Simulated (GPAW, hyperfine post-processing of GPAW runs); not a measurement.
# Sr2Fe2S2OF2: isotropic lines and sites in a paramagnetic 19F spectrum

Calculated values: DFT, revPBE+U, plane-wave PAW, GPAW setups, collinear spin, scalar-relativistic (GPAW), contact and point-dipole shifts scaled to 340 K with Θ = 0 K (a pure Curie law); spin-only moments, above the ordering temperature.

```
Sr Fe S F O
1.0
    -2.02000    2.02000    8.99900
     2.02000   -2.02000    8.99900
     2.02000    2.02000   -8.99900
Sr Fe S F O
2 2 2 2 1
Direct
  0.32900 0.32900 0.00000
  0.67100 0.67100 0.00000
  0.50000 0.00000 0.50000
  0.00000 0.50000 0.50000
  0.90619 0.90619 0.00000
  0.09381 0.09381 0.00000
  0.75000 0.25000 0.50000
  0.25000 0.75000 0.50000
  0.50000 0.50000 0.00000
```

19F MAS at 9.4 T (376.7 MHz), 60 kHz, 340 K; contact and dipolar shift alone, no orbital or quadrupolar part; lines under 1.5 % of the strongest are left out. Lines of the NMR spectrum (strongest = 100):

```csv
position (ppm),intensity
-179.0,4.9
-19.7,19
139.6,65
298.8,100
458.1,69
617.4,48
776.6,16
935.9,31
1095.2,41
1254.4,23
1413.7,22
1573.0,34
1732.2,13
1891.5,25
2050.8,26
2210.0,25
2369.3,17
2528.5,9.5
2687.8,4.2
2847.1,1.6
```

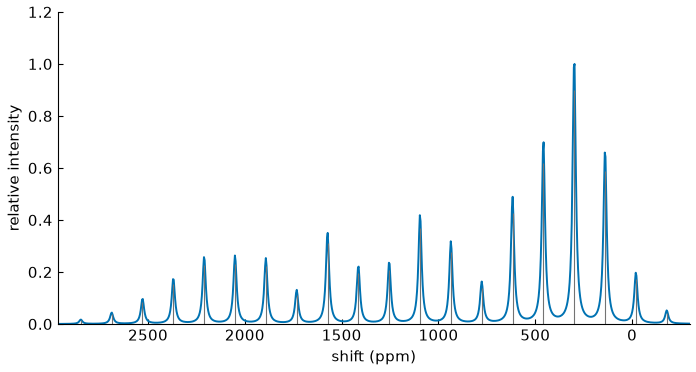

The NMR spectrum, broadened with Lorentzians of width 20 ppm; bars mark the lines.

Q: Find the isotropic shifts among the lines and assign them to the F sites.

Sidebands are spaced by 159 ppm (the spinning rate over the resonance of 376.7 MHz). An isotropic line need not be the tallest: it is the area-weighted centre of its own family of sidebands, and the one that stays put when the rate is changed. Isotropic shifts: 936 ppm for atom 7 and the 1 atom equivalent to it (no Fe within 3.2 Å), reduced anisotropy 1682 ppm.

Cost of the run (GPAW, SCF, revPBE+U, spin-polarised, Sr2Fe2S2OF2, 9 atoms, k-mesh 7×7×7, cutoff 500 eV): 9.3 min of wall time on 4 MPI ranks of Arm Neoverse V1, shared host.

[Logs are printed without paths, hosts, clocks, repeated set-up lines and the standing remarks that a program may print on its own settings, such as how far it seeks lower states.]

[Hosts, paths, dates, database ids (printed as entryN), source tags and the programs' standing remarks are cut or masked in the printed files.]
